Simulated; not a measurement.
## Single-point calculation, with input and output: GaIr

The run: single-point calculation of GaIr (Pm-3m, 2 atoms in the cell). Method and program: DFT, PBE, PAW with the program's default frozen-core files, scalar-relativistic, spin-polarised.

The structure derives from an entry of the Crystallography Open Database. It belongs to a series of runs on one base structure; here: free moments from the typed start, PAW files. Figures and captions count atoms from 1; the log counts them from 0 in places.

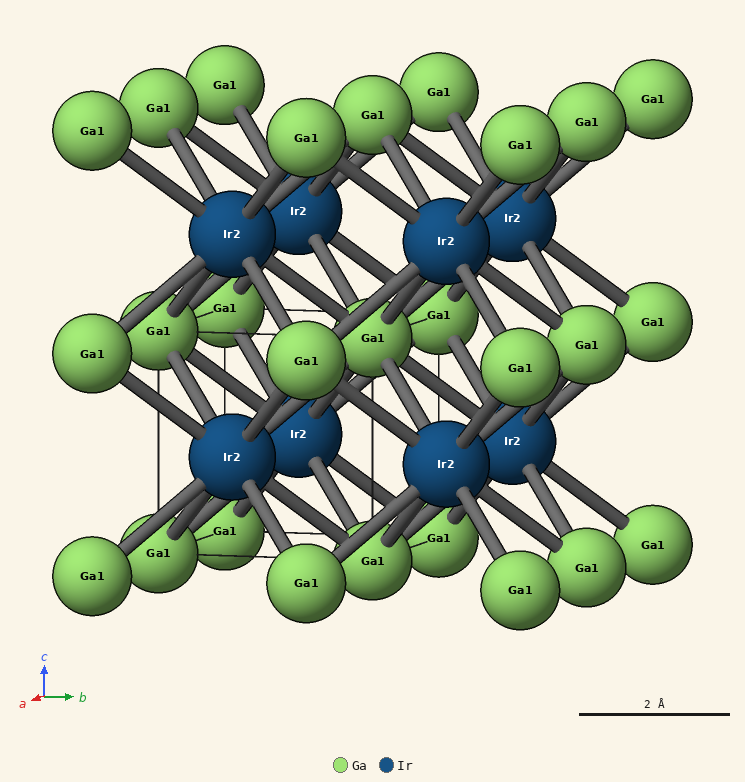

The structure as given in the input (ball-and-stick view of the cell of the calculation, repeated 2 × 2 × 2, seen slightly off an axis; atoms are numbered from 1 in the order of the input).

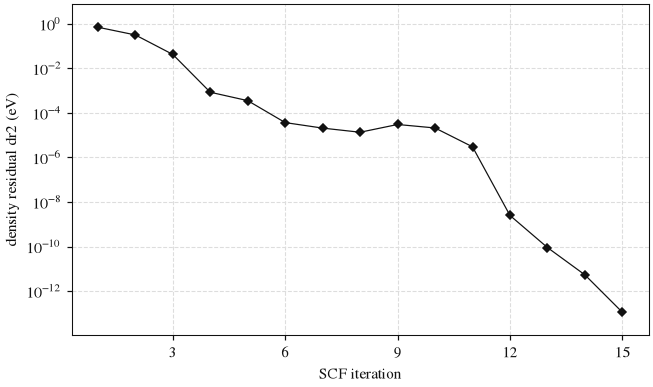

Convergence of the self-consistent field: density residual dr2 against the SCF iteration. The residual comes down, with one marked jump up, by a factor of about 2, at step 9.

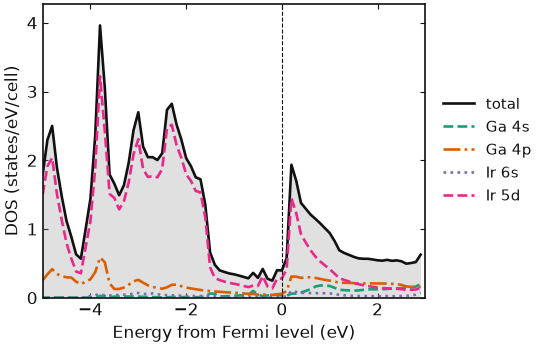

Density of states (projected on Löwdin-orthogonalised atomic shells), with energies from the Fermi level. There are states at the Fermi level: a metal at this level of theory.

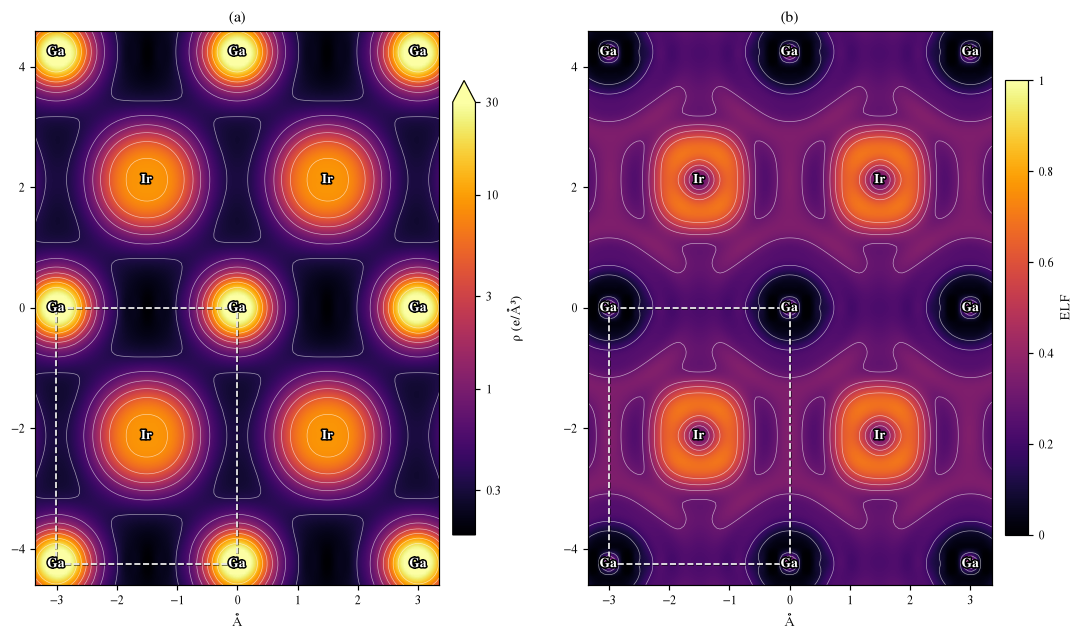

(a) valence pseudo-density; (b) ELF on the (110) plane of the conventional cell. Ga–Ir (2.60 Å): the density is about 0.41 e/Å³ at the midpoint; the ELF is about 0.35 at the midpoint, which marks metallic bonding. Away from the nuclei the density in this plane falls to 0.18 e/Å³ at its lowest. The strong features right at Ir lie inside the PAW spheres (semicore, d or f shells) and say nothing about bonding. The fields are those of the smooth PAW valence density.

These pictures come from the run below.

### The input
```yaml
crystal:
  lattice:
    - [3.004, 0.0, 0.0]
    - [0.0, 3.004, 0.0]
    - [0.0, 0.0, 3.004]
  atoms:
    - { symbol: Ga, position: [0.0, 0.0, 0.0] }
    - { symbol: Ir, position: [0.5, 0.5, 0.5], spin: 0.8 }
magnetization:
  spin_polarized: true
kpoints:
  mp_grid: { grid: [11, 11, 11] }
scf:
  occupations: { method: fermi_dirac, width: 0.05 }
  lower_state_search: "off"
hamiltonian:
  xc: pbe
  pseudopotentials: { kind: paw }
output:
  forces: true
  stress: true
  eigenvalues: true
  populations: true
  dos: { projected: true, de: 0.1, e_range: [-8, 5] }
  write_density: true
  write_potential: true
  elf: true
  volumetric_format: npy
```

Run as:
```bash
dft run input.yaml --threads 1 --pin off --max-ram 3072MiB --backend cpu --events-out ev --progress --plain --runs-dir out
```

### Output
```
Engine: dft, aarch64-unknown-linux-gnu
Pseudopotentials: kind: paw
Pseudopotential: Ga, paw, valence charge 13, recommended cutoff 420 eV (normal), Ga.paw
Pseudopotential: Ir, paw, valence charge 17, recommended cutoff 420 eV (normal), Ir.paw
Functional definition: PBE
  parameter kappa = 0.804
  parameter beta = 0.06672455060314922
  exchange = pbe_x(kappa = kappa, mu = beta*pi^2/3)
  correlation = pbe_c(beta = beta)
Crystal: 2 atoms, lattice volume = 27.108 Å³
Basis set: ecut = 420 eV, 515 PW (Γ), exchange–correlation on 48×48×48 points (8 copies of the dense FFT grid, shifted against one another)
Bands: 20, of which v1, the nominal top of the filled ones, is band 15 counted from 1 (14 counted from 0)
Symmetry: 48 space group operations
Space group: Pm-3m (ITA 221), of the structure as read, at distance tolerance 3.0e-5 Å
Magnetic group: BNS 221.92 (UNI 1594), of the structure as read, at distance tolerance 3.0e-5 Å
k-points: 56 of 1331
Non-local potential: Ga, projectors of the file, l = 0: 2, l = 1: 2, l = 2: 3, l = 3: 1
Non-local potential: Ir, projectors of the file, l = 0: 3, l = 1: 2, l = 2: 2, l = 3: 1
PAW form: soft (Blöchl's): semilocal exchange-correlation on the pseudo side does not see the compensation charge
PAW one-centre angular grid: Ga, 590 points (default); XC on 64 Gauss nodes
PAW one-centre angular grid: Ir, 590 points (default); XC on 64 Gauss nodes
Initial density: superposition of atomic densities (chi_scale 0.1, normalization cell)
Starting moments: Σ|m| = 0.8 μB on 1 of 2 sites
Initial wavefunctions: pseudopotential atomic-orbital guess
Functional: x = pbe(κ = 0.804, μ = 0.2195149727645171), c = pbe(β = 0.06672455060314922)
iter 1 solved again at ethr=2.34e-3 eV; its pass at ethr=3.10e-3 eV (dr2=7.01e-1 eV) is discarded
SCF iter   1: F=—  HF=-15719.157228 eV  |F-HF|=—  |Δ(HF+E_count)|=         —  Δρ=4.30e-2 (↑3.31e-2 ↓4.30e-2)  dr2=7.00e-1  dr2_m=2.23e-1  M=0.108 μB ∫|m|=0.165 μB  β_m=0.30  ethr=2.34e-3  ⟨swp⟩=1.0  Hψ=12496  notcnv=0
preconditioner: auto → none  [metal: Δε(μ)=0.030 eV  Ē_g=15.233 eV  σ=0.050 eV  W_gap=0.15  n_scr=6 (ndim 8)  ℏωp=33.5 eV  f_vac=0.000  D(μ)=1.04/eV (n_scr^D=6)  sad-step TF]
SCF iter   2: F=—  HF=-15719.067641 eV  |F-HF|=—  |Δ(HF+E_count)|=   8.96e-2  Δρ=3.05e-2 (↑2.75e-2 ↓3.05e-2)  dr2=3.15e-1  dr2_m=1.27e-1  M=0.066 μB ∫|m|=0.127 μB  β_m=0.30  ethr=2.33e-3  ⟨swp⟩=2.0  Hψ=2742  notcnv=0
SCF iter   3: F=—  HF=-15718.995741 eV  |F-HF|=—  |Δ(HF+E_count)|=   7.19e-2  Δρ=1.85e-2 (↑1.70e-2 ↓1.85e-2)  dr2=4.20e-2  dr2_m=6.81e-2  M=0.054 μB ∫|m|=0.104 μB  β_m=0.30  ethr=1.05e-3  ⟨swp⟩=2.6  Hψ=3538  notcnv=0  defer=8
SCF iter   4: F=—  HF=-15718.992342 eV  |F-HF|=—  |Δ(HF+E_count)|=   3.40e-3  Δρ=1.24e-2 (↑1.23e-2 ↓1.24e-2)  dr2=8.44e-4  dr2_m=3.71e-2  M=0.044 μB ∫|m|=0.084 μB  β_m=0.30  ethr=1.40e-4  ⟨swp⟩=2.0  Hψ=4451  notcnv=0  defer=21
SCF iter   5: F=—  HF=-15718.996226 eV  |F-HF|=—  |Δ(HF+E_count)|=   3.88e-3  Δρ=9.24e-3 (↑9.19e-3 ↓9.24e-3)  dr2=3.54e-4  dr2_m=2.07e-2  M=0.035 μB ∫|m|=0.067 μB  β_m=0.30  ethr=2.81e-6  ⟨swp⟩=2.0  Hψ=3162  notcnv=0  defer=21
SCF iter   6: F=—  HF=-15718.998919 eV  |F-HF|=—  |Δ(HF+E_count)|=   2.69e-3  Δρ=6.94e-3 (↑6.94e-3 ↓6.79e-3)  dr2=3.66e-5  dr2_m=1.17e-2  M=0.027 μB ∫|m|=0.054 μB  β_m=0.30  ethr=1.18e-6  ⟨swp⟩=2.0  Hψ=4353  notcnv=0  defer=21
SCF iter   7: F=—  HF=-15719.000621 eV  |F-HF|=—  |Δ(HF+E_count)|=   1.70e-3  Δρ=5.22e-3 (↑5.22e-3 ↓5.15e-3)  dr2=2.07e-5  dr2_m=6.67e-3  M=0.021 μB ∫|m|=0.043 μB  β_m=0.30  ethr=1.22e-7  ⟨swp⟩=2.5  Hψ=3774  notcnv=0  defer=21
Mixer restart at iter 7: flushing history
spin-set hold released at iteration 7 (site moments contracting): the magnetisation degrees of freedom join the quasi-Newton model from the next iteration; the mixer history was flushed
SCF iter   8: F=—  HF=-15719.001626 eV  |F-HF|=—  |Δ(HF+E_count)|=   1.00e-3  Δρ=3.93e-3 (↑3.93e-3 ↓3.93e-3)  dr2=1.35e-5  dr2_m=3.83e-3  M=0.017 μB ∫|m|=0.035 μB  β_m=0.65  ethr=6.90e-8  ⟨swp⟩=2.0  Hψ=3460  notcnv=0  defer=21
SCF iter   9: F=—  HF=-15719.003149 eV  |F-HF|=—  |Δ(HF+E_count)|=   1.52e-3  Δρ=4.17e-4 (↑4.17e-4 ↓2.60e-4)  dr2=3.01e-5  dr2_m=2.27e-5  M=0.002 μB ∫|m|=0.006 μB  β_m=0.65  ethr=4.50e-8  ⟨swp⟩=2.9  Hψ=4221  notcnv=0  defer=21
SCF iter  10: F=—  HF=-15719.003164 eV  |F-HF|=—  |Δ(HF+E_count)|=   1.52e-5  Δρ=2.55e-4 (↑1.47e-4 ↓2.55e-4)  dr2=2.10e-5  dr2_m=7.43e-6  M=0.001 μB ∫|m|=0.003 μB  β_m=0.63  ethr=4.50e-8  ⟨swp⟩=2.0  Hψ=3865  notcnv=0  defer=21
SCF iter  11: F=—  HF=-15719.003168 eV  |F-HF|=—  |Δ(HF+E_count)|=   4.48e-6  Δρ=1.25e-4 (↑1.25e-4 ↓9.36e-5)  dr2=3.00e-6  dr2_m=2.35e-6  M=0.001 μB ∫|m|=0.002 μB  β_m=0.57  ethr=4.50e-8  ⟨swp⟩=2.5  Hψ=3898  notcnv=0  defer=21
SCF iter  12: F=—  HF=-15719.003168 eV  |F-HF|=—  |Δ(HF+E_count)|=   1.61e-7  Δρ=5.00e-5 (↑5.00e-5 ↓4.89e-5)  dr2=2.49e-9  dr2_m=6.07e-7  M=0.000 μB ∫|m|=0.001 μB  β_m=0.68  ethr=3.33e-10  ⟨swp⟩=6.9  Hψ=14463  notcnv=0
iter 13 did not close the SCF: its close was put off for a magnetic moment that had not settled (scf_convergence_deferred on its scf_iter line)
SCF iter  13: F=-15719.003169 eV  HF=-15719.003169 eV  |F-HF|=3.58e-8  |Δ(HF+E_count)|=   7.63e-7  Δρ=1.29e-5 (↑1.29e-5 ↓1.26e-5)  dr2=9.02e-11  dr2_m=4.04e-8  M=0.000 μB ∫|m|=0.000 μB  β_m=0.82  ethr=8.31e-12  ⟨swp⟩=8.1  Hψ=14331  notcnv=0
iter 14 did not close the SCF: its close was put off for a magnetic moment that had not settled (scf_convergence_deferred on its scf_iter line)
SCF iter  14: F=-15719.003169 eV  HF=-15719.003169 eV  |F-HF|=5.82e-10  |Δ(HF+E_count)|=   5.43e-8  Δρ=1.63e-6 (↑1.63e-6 ↓1.63e-6)  dr2=5.35e-12  dr2_m=6.57e-10  M=0.000 μB ∫|m|=0.000 μB  β_m=0.86  ethr=1.00e-12  ⟨swp⟩=4.0  Hψ=12025  notcnv=0
SCF iter  15: F=-15719.003169 eV  HF=-15719.003169 eV  |F-HF|=3.64e-12  |Δ(HF+E_count)|=  8.91e-10  Δρ=1.10e-7 (↑1.10e-7 ↓1.06e-7)  dr2=1.12e-13  dr2_m=2.87e-12  M=0.000 μB ∫|m|=0.000 μB  ethr=1.00e-12  ⟨swp⟩=3.8  Hψ=10286  notcnv=0
WARN: the starting moments were not kept: the SCF closed with an absolute magnetisation of 1.5e-6 μB, where they sum to 0.8 μB in size (1 site). That is at most 0.1 of that sum. Measured as dr2_m measures the in/out step, that magnetisation stands 1.0e-12 eV from none, at or under the dr2_threshold of 1.0e-7 eV: it is no larger than a step whose dr2_m would equal this threshold. The system may hold no moment; this SCF shows only that its start led to no more than that. To try another start: raise the starting moments (crystal.atoms[].spin, magnetization.per_species, magnetization.initial_magnetization, or on a non-collinear deck that types none of these the spinor_matrix: blocks that start its atoms; where the total moment is fixed, keep their sum and leave initial_magnetization as it is; typed ones take the place of any that the run laid by itself, positive ones on a crystal's lanthanoids without a Hubbard term where scf.initial_density.shell_occupations: [] is typed) or, if the notice of its spin-set hold's release reads "site moments contracting" or "site moments show no strong build", lengthen the hold (scf.mixing.spin_hold: { on: { confirm: 4 } }). Each may lead to a state that holds a moment. A second SCF, from the converged charge density, with the starting moments and any scf.initial_density.shell_occupations laid on it anew, would have followed, and was not run: the deck does not ask for one (magnetization.retry_lost_moments is false, the default). To let it run, set magnetization.retry_lost_moments: true and run the deck again, where that key's refused combinations let it; where memory then withholds it, that run's warning says so.
SCF 1 converged in 15 iterations: F = -15719.003169 eV  dr2 = 1.12e-13
  greatest PAW one-centre occupation: 1.000 electrons in one spin orbital (limit 2), on the Ir atom at site 1 (counted from 0), in its partial waves of l = 0
SCF converged after 15 iterations
Magnetization: 0.0000 μB (15.0000 up, 15.0000 down)
Absolute magnetization: 0.0000 μB (∫|ρ↑−ρ↓|, with the PAW one-centre terms)
Spin contamination: 0.0000 ħ² per cell (⟨S²⟩ above its minimum at these occupations)
Per-site moments (μB) at R_I (Å): [(-3.820338023684747e-8, 1.0731353790994873), (1.1150794390359637e-6, 1.0731353790994873)]
Free energy (F): -15719.003169 eV
Harris-Foulkes:  -15719.003169 eV  (|F-HF|=3.64e-12)
Internal energy: -15718.998306 eV  (E = F + TS)
E sigma→0 (E₀):  -15719.000737 eV
Entropy (-TS):   -0.004864 eV (-2.432 meV/atom)
Fermi energy:    21.223328 eV
--- Per-component energies (eV) ---
  E_band       = -58.447657
  E_kinetic    = 745.376452
  E_local      = -2596.864260  (includes V_loc(G=0)·N_el)
  E_nonlocal   = 499.768613
  E_hartree    = 1150.798139
  E_xc         = -339.013288
  E_vxc        = -360.871873  (∫ρ·V_xc dr)
  E_paw        = -11214.996005  (= ΣΔE_a)
  E_vpaw       = -647.452823  (= ΣTr[D̂ρ^β])
  E_aug_tail   = -0.000041  (compensation charges beyond the density's cutoff)
  E_ewald      = -3964.067916
  E_smearing   = -0.004864  (= −TS)
  E_closure    = 0.000000  (closes the sum)
  Σ components = -15719.003169   (vs F -15719.003169, Δ=0.00e0)
--- Forces (eV/Å), atoms counted from 1 ---
  atom   1  Ga    -0.00000000     0.00000000     0.00000000
  atom   2  Ir     0.00000000    -0.00000000    -0.00000000
  max |Σ_I F_I| component: 5.57e-29 eV/Å
--- Stress (GPa, compression-positive) ---
       12.904717       0.000000       0.000000
        0.000000      12.904717       0.000000
        0.000000       0.000000      12.904717
  P = ⅓ Tr σ = 12.9047 GPa (129.047 kbar)
--- Band table (eV; the first three rows and the last of 112) ---
  k-point 0 ↑: bands = ["-71.3763", "-28.2626", "-28.2626", "-28.2626", "5.4678", "5.4678", "5.7341", "5.7341", "5.7341", "8.1050", "15.8832", "15.8832", "19.6684", "19.6684", "19.6684", "24.9535", "24.9535", "24.9535", "30.6471", "33.6998"]
  k-point 1 ↑: bands = ["-71.3759", "-28.2750", "-28.2617", "-28.2617", "5.4734", "5.4879", "5.7301", "5.7301", "5.7367", "8.2730", "15.9079", "15.9262", "19.3988", "19.3988", "19.6721", "24.0887", "25.3874", "25.3874", "31.2711", "33.1758"]
  k-point 2 ↑: bands = ["-71.3748", "-28.3079", "-28.2590", "-28.2590", "5.4883", "5.5415", "5.7194", "5.7194", "5.7435", "8.7685", "15.9478", "15.9757", "18.8051", "18.8051", "19.6820", "22.5688", "26.4772", "26.4772", "31.8860", "32.0900"]
  k-point 55 ↓: bands = ["-71.3608", "-28.3813", "-28.3812", "-28.3812", "5.5743", "5.5827", "5.5827", "5.8880", "5.8880", "14.1757", "14.4227", "14.4227", "19.8166", "20.8125", "20.8125", "23.4361", "24.7913", "24.7913", "27.9551", "28.6607"]
--- Löwdin populations: 2 sites ---
  site symbol       q [e]    m [muB]
     0     Ga     13.2971    -0.0000
     1     Ir     16.5846     0.0000
  spilling = 0.003945 (of n_electrons = 30.000000)
```

### File populations.tsv
```
# site	symbol	l	j	q_up	q_dn
# orbitals = lowdin
# n_electrons = 30.000000
# spilling = 0.003945
0	Ga	0_4S	-	0.528170	0.528170
0	Ga	1_4P	-	1.126347	1.126347
0	Ga	2_3D	-	4.994012	4.994012
1	Ir	0_5S	-	0.979367	0.979367
1	Ir	0_6S	-	0.257179	0.257179
1	Ir	1_5P	-	2.990993	2.990993
1	Ir	2_5D	-	4.064757	4.064756
```

### File rho_z.tsv
```
# z_ang	rho[e/angstrom^3]	rho_spin[e/angstrom^3]
# format = dft-planar-average/11
# lattice	3.004000000	0.000000000	0.000000000
# lattice	0.000000000	3.004000000	0.000000000
# lattice	0.000000000	0.000000000	3.004000000
# sites	2
# site	31	0.000000000	0.000000000	0.000000000
# site	77	1.502000000	1.502000000	1.502000000
0.000000	2.036928e0	-8.094196e-8
0.125167	1.779077e0	-7.029415e-8
0.250333	1.234240e0	-4.422777e-8
0.375500	7.797874e-1	-1.281816e-8
0.500667	5.553376e-1	1.740700e-8
0.625833	5.075372e-1	4.236520e-8
0.751000	5.773409e-1	5.694008e-8
0.876167	7.455958e-1	4.894988e-8
1.001333	9.870655e-1	1.903681e-8
1.126500	1.246207e0	1.766171e-8
1.251667	1.457052e0	1.067180e-7
1.376833	1.581866e0	2.549029e-7
1.502000	1.621141e0	3.307284e-7
1.627167	1.581866e0	2.549029e-7
1.752333	1.457052e0	1.067180e-7
1.877500	1.246207e0	1.766171e-8
2.002667	9.870655e-1	1.903681e-8
2.127833	7.455958e-1	4.894988e-8
2.253000	5.773409e-1	5.694008e-8
2.378167	5.075372e-1	4.236520e-8
2.503333	5.553376e-1	1.740700e-8
2.628500	7.797874e-1	-1.281816e-8
2.753667	1.234240e0	-4.422777e-8
2.878833	1.779077e0	-7.029415e-8
```

### File v_z.tsv
```
# z_ang	v_es[eV]	v_tot_up[eV]	v_tot_dn[eV]
# format = dft-planar-average/11
# xc	pbe
# density_cutoff_ev	1680
# datasets	Ga=:simpson_from_first_knot:soft	Ir=:simpson_from_first_knot:soft
# lattice	3.004000000	0.000000000	0.000000000
# lattice	0.000000000	3.004000000	0.000000000
# lattice	0.000000000	0.000000000	3.004000000
# sites	2
# site	31	0.000000000	0.000000000	0.000000000
# site	77	1.502000000	1.502000000	1.502000000
0.000000	1.333772e1	9.538941e-1	9.538915e-1
0.125167	1.336568e1	1.010485e0	1.010483e0
0.250333	1.343732e1	1.167312e0	1.167311e0
0.375500	1.352245e1	1.361544e0	1.361544e0
0.500667	1.348709e1	1.373167e0	1.373167e0
0.625833	1.306953e1	8.309420e-1	8.309423e-1
0.751000	1.212418e1	-4.794329e-1	-4.794331e-1
0.876167	1.068333e1	-2.486164e0	-2.486165e0
1.001333	8.847505e0	-4.966621e0	-4.966622e0
1.126500	6.891249e0	-7.515199e0	-7.515200e0
1.251667	5.202093e0	-9.641385e0	-9.641385e0
1.376833	4.055086e0	-1.103289e1	-1.103289e1
1.502000	3.646690e0	-1.151642e1	-1.151642e1
1.627167	4.055086e0	-1.103289e1	-1.103289e1
1.752333	5.202093e0	-9.641385e0	-9.641385e0
1.877500	6.891249e0	-7.515199e0	-7.515200e0
2.002667	8.847505e0	-4.966621e0	-4.966622e0
2.127833	1.068333e1	-2.486164e0	-2.486165e0
2.253000	1.212418e1	-4.794329e-1	-4.794331e-1
2.378167	1.306953e1	8.309420e-1	8.309423e-1
2.503333	1.348709e1	1.373167e0	1.373167e0
2.628500	1.352245e1	1.361544e0	1.361544e0
2.753667	1.343732e1	1.167312e0	1.167311e0
2.878833	1.336568e1	1.010485e0	1.010483e0
```

### Summary

| quantity | value |
| --- | --- |
| outcome | converged |
| space group (tolerance 0.01 Å) | Pm-3m (221) |
| electrons treated | 30 |
| free energy | −15719.0032 eV |
| Fermi energy | 21.223 eV |
| net moment of the cell | 0.00 μB |
| integrated absolute moment | 0.00 μB |
| pressure | 12.90 GPa |
| electronic character | metal |
| largest force (length of the vector) | under 0.001 eV/Å |
| hardware | 1 thread of Arm Neoverse V2, 24 GiB of memory available, shared host |
| wall time | 6.7 s |
| peak memory | 0.32 GiB |

Warnings of the run: some starting moments were not kept. Spin–orbit coupling is left out, which matters for Ir. The cell is under a pressure of 12.9 GPa at this level, so it is not at its equilibrium volume.
